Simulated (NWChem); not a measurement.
## BCl: polarizability calculation (part 1 of 2)

- system: BCl
- method: HCTH/93/MINI, RKS, COSMO solvent water (NWChem 7.3.0)

The geometry comes from this level: GFN2-xTB.

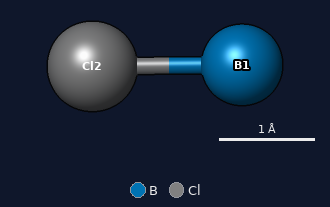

The structure (ball-and-stick view, seen at a tilt; atoms are numbered from 1 in the order of the input).

**Input**
```
start bcl
title "BCl polarizability"
memory stack 880 mb heap 220 mb global 1100 mb
charge 0
geometry noautosym nocenter
   zmatrix
     B
     Cl 1 r2
   variables
     r2 1.57853
   end
end
basis spherical bse
   * library MINI
end
cosmo
   solvent water
end
dft
   xc hcth
   mult 1
   grid fine
   convergence damp 20 ncydp 30
   iterations 50
   mulliken
end
property
   response 1 0.0856
end
task dft property
```

Hardware: 1 thread of AMD EPYC (Zen 3), 192 GiB of memory available, shared host.

Command:
```bash
nwchem bcl.nw > bcl.out
```

**Log**
```
Northwest Computational Chemistry Package (NWChem) 7.3.0
             --------------------------------------------------------

           Job information
           ---------------

    nwchem branch   = 7.3.0
    use scalapack   = T
    input           = bcl.nw
    prefix          = bcl.
    data base       = ./bcl.db
    status          = startup
    nproc           =        1

           Memory information
           ------------------

    heap     =     28835836 doubles =      220.0 Mbytes
    stack    =    115343361 doubles =      880.0 Mbytes
    global   =    144179200 doubles =     1100.0 Mbytes (distinct from heap & stack)
    total    =    288358397 doubles =     2200.0 Mbytes
    verify   = yes
    hardfail = no

           Directory information
           ---------------------

  0 permanent = .
  0 scratch   = .

                                NWChem Input Module
                                -------------------

                                BCl polarizability
                                ------------------

 Scaling coordinates for geometry "geometry" by  1.889725989
 (inverse scale =  0.529177249)

                             Geometry "geometry" -> ""
                             -------------------------

 Output coordinates in angstroms (scale by  1.889725989 to convert to a.u.)

  No.       Tag          Charge          X              Y              Z
 ---- ---------------- ---------- -------------- -------------- --------------
    1 B                    5.0000     0.00000000     0.00000000     0.00000000
    2 Cl                  17.0000     0.00000000     0.00000000     1.57853000

      Atomic Mass
      -----------

      B                 11.009310
      Cl                34.968850

 Effective nuclear repulsion energy (a.u.)      28.4949073917

            Nuclear Dipole moment (a.u.)
            ----------------------------
        X                 Y               Z
 ---------------- ---------------- ----------------
     0.0000000000     0.0000000000    50.7108158008

                                Z-matrix (user)
                                --------

 Units are Angstrom for bonds and degrees for angles

      Type          Name      I     J     K     L     M      Value
      ----------- --------  ----- ----- ----- ----- ----- ----------
    1 Stretch      r2          2     1                       1.57853

            XYZ format geometry
            -------------------
     2
 geometry
 B                     0.00000000     0.00000000     0.00000000
 Cl                    0.00000000     0.00000000     1.57853000

 ==============================================================================
                                internuclear distances
 ------------------------------------------------------------------------------
       center one      |      center two      | atomic units |  angstroms
 ------------------------------------------------------------------------------
    2 Cl               |   1 B                |     2.98299  |     1.57853
 ------------------------------------------------------------------------------
                         number of included internuclear distances:          1
 ==============================================================================

 Summary of "ao basis" -> "" (spherical)
 ------------------------------------------------------------------------------
       Tag                 Description            Shells   Functions and Types
 ---------------- ------------------------------  ------  ---------------------
 *                            MINI                    on all atoms

                              NWChem Property Module
                              ----------------------

                                BCl polarizability

                                 NWChem DFT Module
                                 -----------------

                                BCl polarizability

                      Basis "ao basis" -> "ao basis" (spherical)
                      -----
  [basis functions not shown]

 Summary of "ao basis" -> "ao basis" (spherical)
 ------------------------------------------------------------------------------
       Tag                 Description            Shells   Functions and Types
 ---------------- ------------------------------  ------  ---------------------
 B                            MINI                   3        5   2s1p
 Cl                           MINI                   5        9   3s2p

 Summary of "ao basis" -> "ao basis" (spherical)
 ------------------------------------------------------------------------------
       Tag                 Description            Shells   Functions and Types
 ---------------- ------------------------------  ------  ---------------------
 B                            MINI                   3        5   2s1p
 Cl                           MINI                   5        9   3s2p

 in cosmo_initialize ...
 calling solv_data for solv:h2o

 solvent parameters
 solvname_short: h2o
 solvname_long:  water
 dielec:       78.4000

          ---------------
          -cosmo- solvent
          ---------------
 Cosmo: York-Karplus, doi: 10.1021/jp992097l
 dielectric constant -eps-     =  78.40
 screen = (eps-1)/(eps    )    =   0.98724
 surface charge correction     = lagrangian

   van der Waals surface
 --------------------------

 ---------- ATOMIC COORDINATES (A.U.) ------------ VDWR(ANG.) --
     1    0.00000000    0.00000000    0.00000000     2.047
     2    0.00000000    0.00000000    2.98298916     2.050
 number of segments per atom =         32
 number of   points per atom =         32
 atom (   nspa,  nppa )
 ----------------------
    1 (     24,     0 )       0
    2 (     24,     0 )       0
 number of -cosmo- surface points =       48
 molecular surface =     78.265 angstrom**2
 molecular volume  =     54.286 angstrom**3
 G(cav/disp)       =      1.251 kcal/mol
 -lineq- algorithm             =   0
 -bem- low  level              =   2
 -bem- from -octahedral-
 gaussian surface charge width =   4.50000
 degree of switching           =   1.00000
 switching function tolerance  =   0.00010
 atomic radii =
 --------------
    1  5.000  2.047
    2 17.000  2.050
 ...... end of -cosmo- initialization ......

  Caching 1-el integrals

            General Information
            -------------------
          SCF calculation type: DFT
          Wavefunction type:  closed shell.
          No. of atoms     :     2
          No. of electrons :    22
           Alpha electrons :    11
            Beta electrons :    11
          Charge           :     0
          Spin multiplicity:     1
          Use of symmetry is: off; symmetry adaption is: off
          Maximum number of iterations:  50
          AO basis - number of functions:    14
                     number of shells:     8
          Convergence on energy requested:  1.00D-06
          Convergence on density requested:  1.00D-05
          Convergence on gradient requested:  5.00D-04

              XC Information
              --------------
                        HCTH  Method XC Functional
                         HCTH  Exchange Functional  1.000
                      HCTH  Correlation Functional  1.000

             Grid Information
             ----------------
          Grid used for XC integration:  fine
          Radial quadrature: Mura-Knowles
          Angular quadrature: Lebedev.
          Tag              B.-S. Rad. Rad. Pts. Rad. Cut. Ang. Pts.
          ---              ---------- --------- --------- ---------
          B                   0.85       70           7.0       590
          Cl                  1.00      123           7.0       770
          Grid pruning is: on
          Number of quadrature shells:   193
          Spatial weights used:  Erf1

          Convergence Information
          -----------------------
          Convergence aids based upon iterative change in
          total energy or number of iterations.
          Levelshifting, if invoked, occurs when the
          HOMO/LUMO gap drops below (HL_TOL):  1.00D-02
          DIIS, if invoked, will attempt to extrapolate
          using up to (NFOCK): 10 stored Fock matrices.

                    Damping(20%)  Levelshifting(0.5)       DIIS
                  --------------- ------------------- ---------------
          dE  on:    start            ASAP                start
          dE off:   30 iters         50 iters            50 iters

      Screening Tolerance Information
      -------------------------------
          Density screening/tol_rho:  1.00D-10
          AO Gaussian exp screening on grid/accAOfunc:  14
          CD Gaussian exp screening on grid/accCDfunc:  20
          XC Gaussian exp screening on grid/accXCfunc:  20
          Schwarz screening/accCoul:  1.00D-08

      Superposition of Atomic Density Guess
      -------------------------------------

 Sum of atomic energies:        -481.66023056

      Non-variational initial energy
      ------------------------------

 Total energy =    -482.142797
 1-e energy   =    -721.192360
 2-e energy   =     210.554656
 HOMO         =      -0.241430
 LUMO         =       0.062071

   Time after variat. SCF:      0.1

     ---------------------------------------------
      Total Density - Mulliken Population Analysis
     ---------------------------------------------

    Atom       Charge   Shell Charges
 -----------   ------   -------------------------------------------------------
    1 B    5     4.79   2.00  1.76  1.03
    2 Cl  17    17.21   2.00  2.00  1.88  5.98  5.35
   Time prior to 1st pass:      0.1

 Grid_pts file          = ./bcl.gridpts.0
 Record size in doubles =  12289        No. of grid_pts per rec  =   3070
 Max. records in memory =     55        Max. recs in file   = *********

           Memory utilization after 1st SCF pass:
           Heap Space remaining (MW):        0.00                  12
          Stack Space remaining (MW):      115.34           115343148

   convergence    iter        energy       DeltaE   RMS-Dens  Diis-err    time
 ---------------- ----- ----------------- --------- --------- ---------  ------
     COSMO gas phase
 d=20,ls=0.0,diis     1   -482.5634261274 -5.11D+02  5.41D-02  6.73D-02     0.3
 d=20,ls=0.0,diis     2   -482.5631608851  2.65D-04  3.16D-02  3.44D-02     0.4
 d=20,ls=0.0,diis     3   -482.5734260697 -1.03D-02  5.52D-03  8.41D-04     0.6
 d=20,ls=0.0,diis     4   -482.5750815672 -1.66D-03  9.70D-04  5.60D-05     0.7
 d=20,ls=0.0,diis     5   -482.5754012850 -3.20D-04  2.45D-04  3.18D-06     0.9
  Resetting Diis
 d=20,ls=0.0,diis     6   -482.5754642157 -6.29D-05  4.93D-05  1.29D-07     1.0
 d=20,ls=0.0,diis     7   -482.5754767328 -1.25D-05  2.27D-05  5.10D-09     1.1
 d=20,ls=0.0,diis     8   -482.5754792318 -2.50D-06  8.77D-06  4.62D-09     1.3
 d=20,ls=0.0,diis     9   -482.5754797332 -5.01D-07  1.40D-06  1.26D-10     1.4

           Memory utilization after 1st SCF pass:
           Heap Space remaining (MW):        0.00                  28
          Stack Space remaining (MW):      115.34           115343148
```

Time and hardware: the NWChem run behind this (2 atoms in its input) took 4.2 s of wall time on one thread of AMD EPYC 7R43 (Zen 3). The machine was shared with other jobs, which can slow a run.
